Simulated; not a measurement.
# Al on the Ga site in Al₃GaN₄: how the atoms around it move

Al on the Ga site in Al₃GaN₄, a crystal with space group Pm: neutral, in a supercell of 96 atoms. The atoms were relaxed with PBEsol.

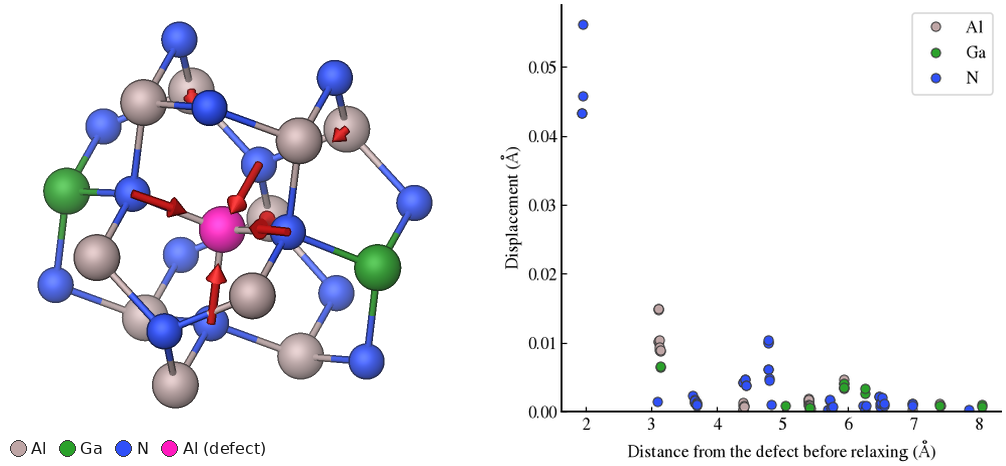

Left: the surroundings of the defect before relaxing, with arrows 27 times as long as the displacements. Right: how far each other atom moves.

The nearest neighbours of the Al atom are four N. Their distance from it shrinks from 1.94 to 1.90 Å on average. The largest displacement of another atom is 0.06 Å; beyond 4.7 Å, half the shortest distance between a defect and its periodic image, no atom moves by more than 0.02 Å.

Run time: 92 s on 4 threads of Arm Neoverse V1, shared host (relaxation of atoms, PBEsol, Al37Ga11N48, 96 atoms, k-mesh 1×1×1, cutoff 420 eV).
